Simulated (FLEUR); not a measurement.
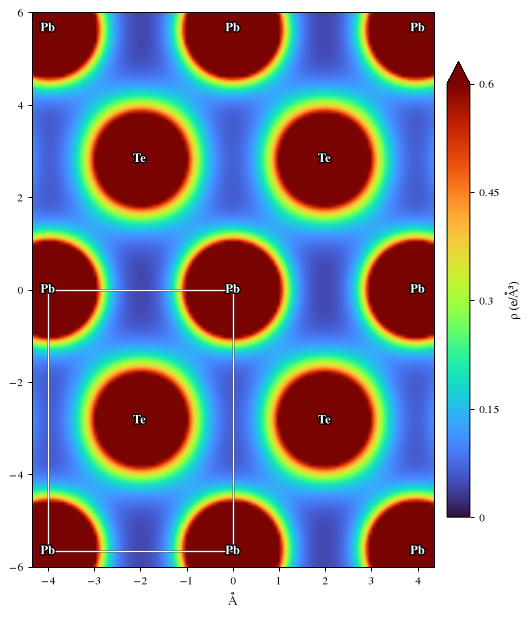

The picture shows: TePb. Electron density on the (011) plane of the conventional cell.

Space group Pm-3m; a structure from a database of computed crystals, not necessarily the ambient phase.

Method: Kohn-Sham DFT of a periodic cell, SCAN, all-electron (FLEUR MaX-R8.1 (later development tree)).

Read the bonding off the picture.

Answer. Atoms in the plane: Pb and Te.
Te–Pb (3.47 Å): the density is about 0.14 e/Å³ at the midpoint.
Between the atoms the lowest density in this plane is 0.05 e/Å³.

Timing: the SCAN band structure behind this (2 atoms in its input) took 91 s of wall time on one thread of Arm Neoverse V1. The host was shared with other jobs.
